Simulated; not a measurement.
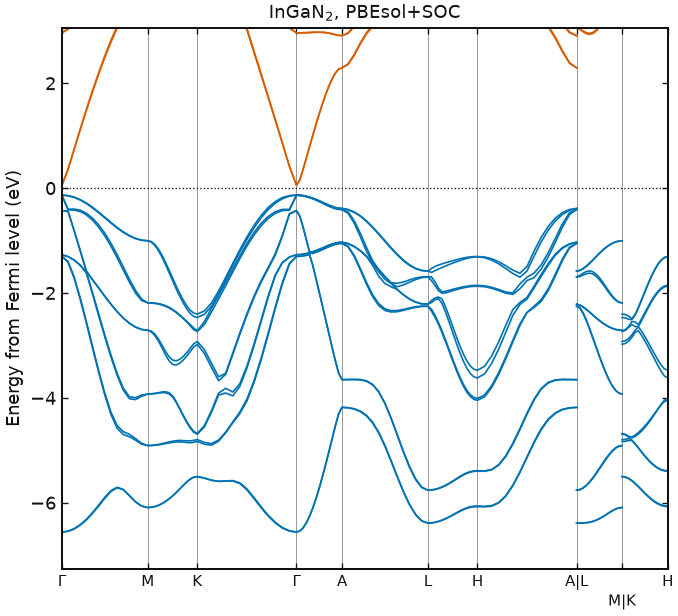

Band structure. Energies are counted from the Fermi level.

Which Bravais lattice do the labels of the path belong to?

A hexagonal (primitive) lattice: the path Γ–M–K–Γ–A–L–H–A|L–M|K–H runs through the special points of its Brillouin zone.

Structure: InGaN$_{2}$, space group P3m1 (No. 156), 4 atoms in the cell; a = 3.399 Å, c = 5.552 Å (hexagonal axes).

Computed with an electronic-structure code: PBEsol, built-in PAW, spin-orbit coupling, no magnetisation, 9×9×5 k mesh, 420 eV cutoff, Fermi-Dirac smearing of 0.05 eV.

What does the band structure say about the gap?

A semiconductor. The gap along this path is 0.19 eV and direct: both edges lie at Γ.

The PAW data sets were made with another functional. LDA, GGA and most meta-GGA functionals understate gaps. The cell is at −5 GPa in this functional. The cell comes from a database of computed structures, and whether it is the stable form of this composition wasn't checked.

Time and hardware: the PBEsol band structure with spin-orbit coupling behind this (4 atoms in its input) took 42 s of wall time on 2 threads of Arm Neoverse V2, with a peak memory of 0.65 GiB. The host was shared, so the time is rough. The program was a development build.
